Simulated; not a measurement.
## Run report: SiH2F, geometry relaxation

SiH2F, multiplicity 2, computed with UKS PBE0-D4/def2-TZVP.

Figures and captions count atoms from 1; the log counts them from 0 in places.

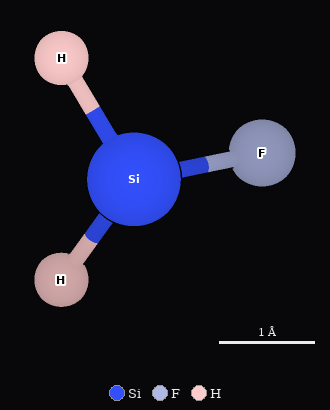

Fig. 1: The input geometry (ball-and-stick view, seen at a tilt). Bond lengths as drawn: F–Si 1.61 Å and H–Si 1.49 Å.

## The input
```yaml
crystal:
  periodic: [false, false, false]
  atoms:
    - {symbol: Si, position_ang: [2.056656, -1.236735, -0.053288]}
    - {symbol: F, position_ang: [1.029106, -1.250269, -1.286468]}
    - {symbol: H, position_ang: [2.203917, -2.637141, 0.431604]}
    - {symbol: H, position_ang: [3.350776, -0.688051, -0.545365]}
basis:
  gaussian: {orbitals: def2-TZVP}
magnetization: {spin_polarized: true, initial_magnetization: 1}
hamiltonian: {xc: pbe0, dispersion: d4}
relax: {f_tol: 0.005, max_steps: 200}
```

Machine: 8 threads of AMD EPYC, 31 GiB of memory available, shared host.

Launched with:
```bash
dft run in.yaml --threads 8 --pin off --events-out ev --progress --plain --max-ram 19148MiB
```

## What the program printed
```
Functional definition: PBE0
  name "PBE0"
  cite "Adamo & Barone, J. Chem. Phys. 110, 6158 (1999) doi:10.1063/1.478522"
  cite "Perdew, Burke & Ernzerhof, Phys. Rev. Lett. 77, 3865 (1996) doi:10.1103/PhysRevLett.77.3865"
  parent pbe
  parameter a = 0.25
  parameter kappa = 0.804
  parameter beta = 0.06672455060314922
  exchange = (1 - a)*pbe_x(kappa = kappa, mu = beta*pi^2/3) + a*exact_x
  correlation = pbe_c(beta = beta)
512 factors; their error is unknown
mean field evaluation 1: about -10621.0034 eV, gradient 2.2e1 eV
mean field evaluation 2: about -10618.9000 eV, gradient 3.6e1 eV
mean field evaluation 4: about -10622.4084 eV, gradient 3.6e-1 eV
mean field evaluation 8: about -10622.4541 eV, gradient 8.5e-3 eV
mean field -10622.45407660 eV, -390.3679871570 hartree, gradient 8.7e-5 eV, S^2 0.751874; 0 other end points of the search recorded, 0 dependent functions left out
the calculation of the forces begins
reference -10622.45410192 eV, -390.3679880877 hartree; 13, 12 occupied and 67, 68 virtual orbitals, 512 factors
relax step   1: F+E_penalty+E_count = -10622.48584273 eV  Δ(F+E_penalty+E_count) = +0.000e0 eV  max|allowed force component| = 4.584e-2 eV/Å  Δτ_max = 0.0000 Å  (24 SCF iters, accepted)
these checks for a lower state are left out or cut short: starts, cluster_reference, orbital_swaps, neighbouring_geometries, increment
512 factors; their error is unknown
mean field evaluation 16: about -10622.4541 eV, gradient 1.9e-5 eV
mean field -10622.45411715 eV, -390.3679886472 hartree, gradient 8.0e-5 eV, S^2 0.751873; 0 other end points of the search recorded, 0 dependent functions left out
the calculation of the forces begins
reference -10622.45414247 eV, -390.3679895777 hartree; 13, 12 occupied and 67, 68 virtual orbitals, 512 factors
relax step   2: F+E_penalty+E_count = -10622.48588552 eV  Δ(F+E_penalty+E_count) = -4.279e-5 eV  max|allowed force component| = 2.932e-2 eV/Å  Δτ_max = 0.0016 Å  (20 SCF iters, accepted)
these checks for a lower state are left out or cut short: starts, cluster_reference, orbital_swaps, neighbouring_geometries, increment
512 factors; their error is unknown
mean field -10622.45413472 eV, -390.3679892928 hartree, gradient 5.4e-5 eV, S^2 0.751873; 0 other end points of the search recorded, 0 dependent functions left out
the calculation of the forces begins
reference -10622.45416005 eV, -390.3679902237 hartree; 13, 12 occupied and 67, 68 virtual orbitals, 512 factors
relax step   3: F+E_penalty+E_count = -10622.48590444 eV  Δ(F+E_penalty+E_count) = -1.892e-5 eV  max|allowed force component| = 1.200e-3 eV/Å  Δτ_max = 0.0010 Å  (21 SCF iters, accepted)
512 factors; their error is unknown
mean field evaluation 32: about -10622.4541 eV, gradient 2.5e-3 eV
```

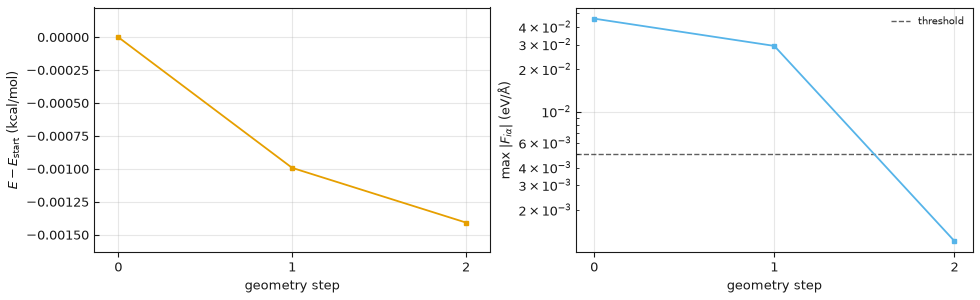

Fig. 2: Progress of the relaxation, step by step (the first geometry is step 0 here and step 1 in the log). Over 2 geometry steps the energy falls by next to nothing (0.0 kcal/mol). The largest force component goes from 0.046 to 0.0012 eV/Å. No atom moves by more than 0.005 Å after the best rigid fit.

```
mean field -10622.45413472 eV, -390.3679892928 hartree, gradient 5.4e-5 eV, S^2 0.751873; 1 other end points of the search recorded, 0 dependent functions left out
the calculation of the forces begins
reference -10622.45416005 eV, -390.3679902237 hartree; 13, 12 occupied and 67, 68 virtual orbitals, 512 factors
Total energy: -10622.48592977 eV, -390.3691577394 hartree
Atom 0 at     2.055196    -1.236455    -0.054428 Å, force     0.000520     0.000277     0.001137 eV/Å
Atom 1 at     1.028543    -1.249876    -1.286371 Å, force     0.000866    -0.000449     0.000139 eV/Å
Atom 2 at     2.205412    -2.636665     0.431723 Å, force    -0.000186     0.000949    -0.001074 eV/Å
Atom 3 at     3.351303    -0.689200    -0.544441 Å, force    -0.001200    -0.000778    -0.000201 eV/Å
Dipole moment:     0.166316    -0.002968     0.189315 e Å
```

## Trajectory as extended XYZ (Å, eV, eV/Å), 3 frames, from step=1 to step=3
```
4
Properties=species:S:1:pos:R:3:forces:R:3 step=1 energy=-10622.48584
Si    2.0567   -1.2367   -0.0533   -0.0458   0.0059  -0.0419
F     1.0291   -1.2503   -1.2865    0.0277   0.0022   0.0369
H     2.2039   -2.6371    0.4316    0.0084  -0.0052   0.0031
H     3.3508   -0.6881   -0.5454    0.0097  -0.0029   0.0019
4
Properties=species:S:1:pos:R:3:forces:R:3 step=2 energy=-10622.48589
Si    2.0554   -1.2361   -0.0535   -0.0215  -0.0021  -0.0293
F     1.0287   -1.2501   -1.2867    0.0180   0.0019   0.0248
H     2.2054   -2.6365    0.4313    0.0005  -0.0020   0.0033
H     3.3510   -0.6894   -0.5446    0.0030   0.0023   0.0012
4
Properties=species:S:1:pos:R:3:forces:R:3 step=3 energy=-10622.48590
Si    2.0552   -1.2365   -0.0544    0.0005   0.0003   0.0011
F     1.0285   -1.2499   -1.2864    0.0009  -0.0004   0.0001
H     2.2054   -2.6367    0.4317   -0.0002   0.0009  -0.0011
H     3.3513   -0.6892   -0.5444   -0.0012  -0.0008  -0.0002
```

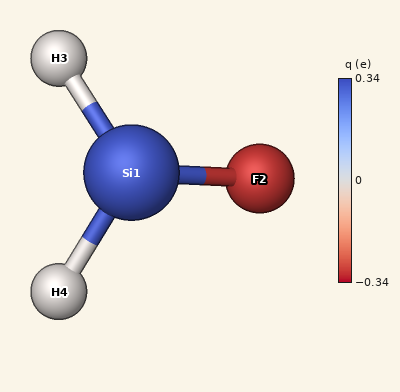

Fig. 3: Mulliken charges, as the colour of each atom (ball-and-stick view, seen at a tilt; atoms are numbered from 1 in the order of the input; Mulliken charges depend strongly on the basis). By element: Si +0.32, F −0.30 and H −0.01 e.

## Results in brief

```csv
quantity,value
outcome,converged
total energy,−10622.4859 eV
mean-field energy,−10622.4542 eV
dispersion energy,−0.0318 eV
⟨S²⟩,0.752
SCF solution under orbital rotations,stable
largest force (length of the vector) at the end,0.001 eV/Å
dipole moment,1.21 D
wall time,0.55 s (CPU time 2.9 s)
peak memory,0.46 GiB
```
